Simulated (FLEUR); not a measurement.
# Energy mapping worked by hand: GdPd3

Can a spin model with two couplings foretell the energy of a further order of GdPd3?

Main program and level: FLEUR MaX-R8.1; PBE with U = 6 eV on Gd f; all-electron FLAPW, Dirac cores, scalar-relativistic bands.

The database entry behind the starting cell differs from later determinations by our own check (about 0.3 % short), so it need not match the best structure at ambient conditions.

### Step 1. Set-up

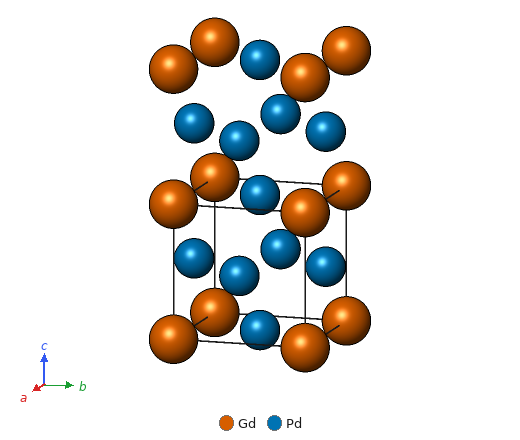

The cell as given, slightly off an axis (gadolinium orange, palladium blue). 1×1×2 cells are drawn. Some periodic images of atoms are drawn too.

### Step 2. The parallel order

All energies count from this run. A Hubbard U acts on the open shell, since semilocal functionals spread its electrons too much.

The file n_mmp_mat seeds the f occupations with whole cubic orbitals by Hund's first rule, so that the U acts from the first pass. inpgen writes inp.xml from crystal.txt; cutoffs, mixing, functional, smearing and local orbitals are then set in the file. The k list default-1 (kpts.xml, not shown) is a Γ-centred 10×10×10 mesh; where the ranks do not divide the number of points, some are split in two of half the weight.

inp.xml reads:

```
<?xml version="1.0" encoding="UTF-8" standalone="no"?>
<fleurInput fleurInputVersion="0.39">
   <comment>
      GdPd3
   </comment>
   <calculationSetup>
      <cutoffs Kmax="3.6" Gmax="10.8" GmaxXC="10.8" numbands="0"/>
      <scfLoop itmax="120" minDistance="0.0001" maxIterBroyd="15" imix="Anderson" alpha="0.05" precondParam="0.0" spinf="2.0" sdNocoIR="T"/>
      <coreElectrons ctail="T" frcor="F" kcrel="0" coretail_lmax="0"/>
      <xcFunctional name="pbe" relativisticCorrections="F"/>
      <magnetism jspins="2"/>
      <soc l_soc="F" theta="0.0" phi="0.0" spav="F"/>
      <expertModes spex="0" secvar="F"/>
      <geometryOptimization l_f="F" forcealpha="1.0" forcemix="BFGS" epsdisp="0.00001" epsforce="0.00001"/>
      <ldaU l_linMix="F" mixParam="0.05" spinf="1.0"/>
   </calculationSetup>
   <cell>
      <bzIntegration valenceElectrons="66.0" mode="hist" fermiSmearingEnergy="0.00183747">
         <kPointListSelection listName="default-1"/>
         <xi:include xmlns:xi="http://www.w3.org/2001/XInclude" href="kpts.xml"> </xi:include>
      </bzIntegration>
      <xi:include xmlns:xi="http://www.w3.org/2001/XInclude" href="sym.xml"> </xi:include>
      <bulkLattice scale="1.0">
         <bravaisMatrix>
            <row-1>    7.7100825883679995     0.0000000000000000     0.0000000000000000</row-1>
            <row-2>    0.0000000000000000     7.7100825883679995     0.0000000000000000</row-2>
            <row-3>    0.0000000000000000     0.0000000000000000     7.7100825883679995</row-3>
         </bravaisMatrix>
      </bulkLattice>
   </cell>
   <atomSpecies>
      <species name="Gadolinium7.000" element="Gd" atomicNumber="64">
         <mtSphere radius="2.66" gridPoints="879" logIncrement="0.015"/>
         <atomicCutoffs lmax="10" lnonsphr="8"/>
         <electronConfig flipSpins="F">
            <coreConfig>(1s1/2) (2s1/2) (2p1/2) (2p3/2) (3s1/2) (3p1/2) (3p3/2) (4s1/2) (3d3/2) (3d5/2) (4p1/2) (4p3/2) (4d3/2) (4d5/2)</coreConfig>
            <valenceConfig>(5s1/2) (5p1/2) (5p3/2) (6s1/2) (4f5/2) (4f7/2) (5d3/2) (5d5/2)</valenceConfig>
            <stateOccupation state="(4f5/2)" spinUp="2.5" spinDown="0.5"/>
            <stateOccupation state="(4f7/2)" spinUp="4.0" spinDown="0.0"/>
            <stateOccupation state="(5d3/2)" spinUp="0.4" spinDown="0.0"/>
            <stateOccupation state="(5d5/2)" spinUp="0.6" spinDown="0.0"/>
         </electronConfig>
         <energyParameters s="6" p="6" d="5" f="4"/>
         <ldaU l="3" U="6.0" J="0.0" l_amf="F"/>
         <lo type="SCLO" l="0" n="5" eDeriv="0"/>
         <lo type="SCLO" l="1" n="5" eDeriv="0"/>
      </species>
      <species name="Palladium (Pd)" element="Pd" atomicNumber="46">
         <mtSphere radius="2.66" gridPoints="879" logIncrement="0.015"/>
         <atomicCutoffs lmax="10" lnonsphr="8"/>
         <electronConfig flipSpins="F">
            <coreConfig>(1s1/2) (2s1/2) (2p1/2) (2p3/2) (3s1/2) (3p1/2) (3p3/2) (4s1/2) (3d3/2) (3d5/2)</coreConfig>
            <valenceConfig>(4p1/2) (4p3/2) (5s1/2) (4d3/2) (4d5/2)</valenceConfig>
            <stateOccupation state="(5s1/2)" spinUp="0.500000" spinDown="0.500000"/>
            <stateOccupation state="(4d3/2)" spinUp="1.800000" spinDown="1.800000"/>
            <stateOccupation state="(4d5/2)" spinUp="2.700000" spinDown="2.700000"/>
         </electronConfig>
         <energyParameters s="5" p="5" d="4" f="4"/>
         <lo type="SCLO" l="1" n="4" eDeriv="0"/>
      </species>
   </atomSpecies>
   <atomGroups>
      <atomGroup species="Gadolinium7.000">
         <relPos label="                   1">.0000000000 .0000000000 .0000000000</relPos>
         <force calculate="T" relaxXYZ="TTT"/>
      </atomGroup>
      <atomGroup species="Palladium (Pd)">
         <relPos label="                   2">.0000000000 1.000/2.000 1.000/2.000</relPos>
         <relPos label="                   3">1.000/2.000 .0000000000 1.000/2.000</relPos>
         <relPos label="                   4">1.000/2.000 1.000/2.000 .0000000000</relPos>
         <force calculate="T" relaxXYZ="TTT"/>
      </atomGroup>
   </atomGroups>
   <output dos="F" band="F" slice="F">
      <bandDOS minEnergy="-.5*Htr" maxEnergy="0.5*Htr" sigma="0.015" storeEVData="T"/>
      <plotting iplot="0" polar="F">
         <plot TwoD="T" vec1="  1.0  0.0  0.0" vec2="  0.0  1.0  0.0" vec3="  0.0  0.0  1.0" zero="  0.0  0.0  0.0" file="plot"/>
      </plotting>
      <moessbauerParams electricFieldGradient="F" isomerShift="F" coreHyperfine="F" valenceHyperfine="F"/>
   </output>
</fleurInput>
```

crystal.txt reads:

```
GdPd3
&input film=F cartesian=F /
4.08000000000  0.00000000000  0.00000000000
0.00000000000  4.08000000000  0.00000000000
0.00000000000  0.00000000000  4.08000000000
1.8897261246
1.0 1.0 1.0

4
64 0.00000000000  0.00000000000  0.00000000000 : 7.000
46 0.00000000000  0.50000000000  0.50000000000
46 0.50000000000  0.00000000000  0.50000000000
46 0.50000000000  0.50000000000  0.00000000000

&kpt div1=10 div2=10 div3=10 gamma=T /
```

The run is started by

```console
OMP_NUM_THREADS=1 inpgen -f crystal.txt > inpgen.log  # inp.xml is then edited as shown
OMP_NUM_THREADS=1 mpirun -n 4 fleur_MPI > fleur.log
```

What it wrote:

```text
Welcome to FLEUR        (www.flapw.de)
      MaX-Release 8.1          (www.max-centre.eu)

 ========== k-point set info ==========
 Selected k-point list: default-1
 k-point list type: mesh
 10 x 10 x 10
 Number of k points: 56

 [... set-up left out ...]
 Iteration:     1   Distance:      18.36887962 me/bohr^3
 Iteration:     2   Distance:      17.53108015 me/bohr^3
 Iteration:     3   Distance:      13.46339413 me/bohr^3
 Iteration:     4   Distance:       7.66831121 me/bohr^3
 Iteration:     5   Distance:       2.99603332 me/bohr^3
[...]
[... left out ...]
            <freeEnergy value="-26421.8148377030"/>
            <extrapolationTo0K value="-26421.8146807787"/>
         </totalEnergy>
         [... left out ...]
         <ldaUDensityMatrixConvergence>
            <distance spin="1" distance="0.000000"/>
            <distance spin="2" distance="0.000000"/>
         </ldaUDensityMatrixConvergence>
         <densityConvergence units="me/bohr^3">
            <chargeDensity spin="1" distance="0.0000405652"/>
            <chargeDensity spin="2" distance="0.0000371649"/>
            <overallChargeDensity distance="0.0000542354"/>
            <spinDensity distance="0.0000557858"/>
         </densityConvergence>
      </iteration>
```

The job ended after 65 s (4 MPI ranks of Arm Neoverse V1, shared host; peak memory 0.26 GiB).

Spin moment in the muffin-tin sphere by atom:

```csv
atom,spin moment in the muffin-tin sphere (μB)
Gd1,7.07
Pd2,-0.02
Pd3,-0.02
Pd4,-0.02
```

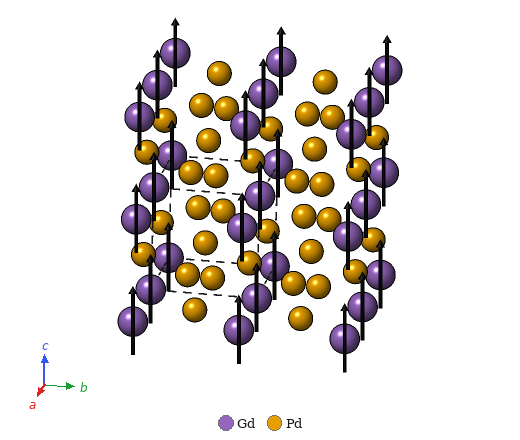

Spin moment in the muffin-tin sphere as arrows, the longest 7.07 μB. Up and down stand for the sign. Arrows give size and sign along the axis of quantisation, drawn up and down the page. 2×2×2 cells are drawn. Some periodic images of atoms are drawn too.

Read from the output:

```
free energy                                                       : -718974.2089 eV
program's band gap on this mesh (in a metal only a level spacing) : 0.07184 eV
magnetization                                                     : 7.110 μB
final state                                                       : ferromagnetic
```

After 19 cycles the largest moment stands at 7.07 μB.

### Step 3. The orders used for the fit

The other orders were run with the same settings, on meshes that hold the same points. Free energies are divided by the number of Gd atoms; q is in fractions of the reciprocal vectors of the first run's cell.

```csv
order,atoms,mesh,free energy (eV),eV per Gd,largest moment (μB)
F +,4,10×10×10,-718974.2089,-718974.2089,7.07
"AF q=(0,1/2,1/2) +-",8,10×5×10,-1437948.4130,-718974.2065,7.06
"AF q=(1/2,1/2,1/2) +-",8,5×10×10,-1437948.4150,-718974.2075,7.06
```

### Step 4. Counting neighbours

With E = −Σ J e_i·e_j over ordered pairs of unit vectors, turning a neighbour from parallel to opposed costs 2J a Gd atom. So an order lies 2 Σ n J over the parallel one, n being the opposed neighbours in each shell.

```csv
shell,distance (Å),neighbours,"opposed in AF q=(0,1/2,1/2) +-","opposed in AF q=(1/2,1/2,1/2) +-","opposed in AF q=(0,0,1/2) +-"
J1,4.08,6,4,6,2
J2,5.77,12,8,0,8
J3,7.07,8,0,8,8
```

Only J1 and J2 are kept.

### Step 5. Solving

```
2 × 4 × J1 + 2 × 8 × J2 = +2.4 meV    (AF q=(0,1/2,1/2) +-)
2 × 6 × J1 = +1.4 meV    (AF q=(1/2,1/2,1/2) +-)
J1 = +0.12 meV
J2 = +0.09 meV
```

### Step 6. The test

The couplings now give the orders that were left out:

```
2 × 2 × (+0.12) + 2 × 8 × (+0.09) = +1.9 meV    (AF q=(0,0,1/2) +-)
```

The runs themselves:

```csv
order,atoms,mesh,free energy (eV),eV per Gd,largest moment (μB),over the parallel order (meV),foretold (meV)
"AF q=(0,0,1/2) +-",8,10×10×5,-1437948.4113,-718974.2057,7.06,+3.2,+1.9
```

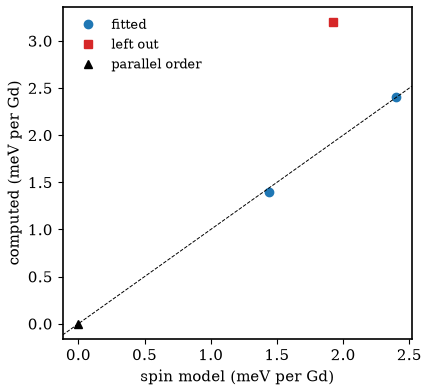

Computed energies of the orders against the model; the dashed line marks agreement.

### Step 7. Outcome

```json
{"J1 (Gd–Gd at 4.08 Å)": "0.12 meV", "J2 (Gd–Gd at 5.77 Å)": "0.09 meV", "largest miss on the orders left out": "1.3 meV"}
```

**Reading.** The model misses the order left out by 1.3 meV, 40 % of the largest distance from the parallel order, so it fails: these couplings alone don't describe the crystal. The largest moments of the orders differ by 0.11 % of the greatest. Shells that were dropped are folded into the couplings or show in the miss. The f shell is half filled, so the spin-only picture is fair.

[Logs and program files are shortened in this print: banners, set-up blocks, solver, clock and traceback lines can be left out without a mark of their own.]

[Logs are printed without paths, hosts, clocks, repeated set-up lines and the standing remarks that a program may print on its own settings, such as how far it seeks lower states.]

[Hosts, paths, dates, database ids (printed as entryN), source tags and the programs' standing remarks are cut or masked in the printed files.]

[Where a cell is said to come from a database of computed structures, the database is the Materials Project.]
